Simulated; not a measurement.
System: GaN.

Input

```
crystal:
  lattice:
    - [3.4052, 0.0, 0.0]
    - [-1.7026, 2.948989705, 0.0]
    - [0.0, 0.0, 5.6]
  atoms:
    - { symbol: Ga, position: [0.3333333333, 0.6666666667, 0.9991906513] }
    - { symbol: Ga, position: [0.6666666667, 0.3333333333, 0.4991906513] }
    - { symbol: "N", position: [0.3333333333, 0.6666666667, 0.3758093487] }
    - { symbol: "N", position: [0.6666666667, 0.3333333333, 0.8758093487] }
basis:
  ecutwfc: 520.0
kpoints:
  mp_grid: { grid: [12, 12, 6] }
hamiltonian:
  xc: pbesol
scf:
  occupations: { method: gaussian, width: 0.05 }
output:
  forces: true
  stress: true
  eigenvalues: true
  write_density: true
  write_potential: true
  elf: true
  volumetric_format: npy
```

Command:

```sh
dft run input.yaml --threads 1 --pin off --max-ram 2048MiB --backend cpu --events-out ev --progress --plain --runs-dir out
```

Below, planes, directions and counts refer to the conventional cell (a = 3.41 Å, b = 3.41 Å, c = 5.60 Å, α = 90.00°, β = 90.00°, γ = 120.00°).

Space group P6₃mc; computed pressure about −25 GPa in this cell.

Computed with an electronic-structure code, DFT PBEsol, scalar-relativistic, plane waves, PAW.

Q: What can the converged valence pseudo-density and electron localisation function tell about the bonding?

A: Ga–N (2.08 Å): ρ at the midpoint is about 0.58 e/Å³; the ELF peaks at about 0.85 in the valence shell of N, 0.7 Å from its nucleus, and is about 0.45 at the midpoint.

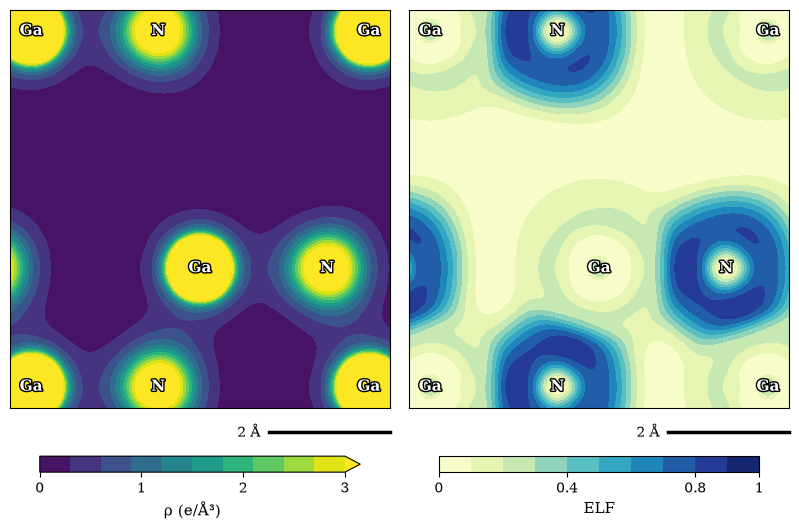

Computed valence pseudo-density and electron localisation function on the (110) plane of the conventional cell, in this order. 

Core electrons are frozen (PAW), and the valence fields are smoothed inside the atomic spheres.

The PBEsol single point behind this (4 atoms in its input) took 6.7 s on one thread of Intel Xeon 6975P-C (Granite Rapids). The host was shared with other jobs. The program was a development build.
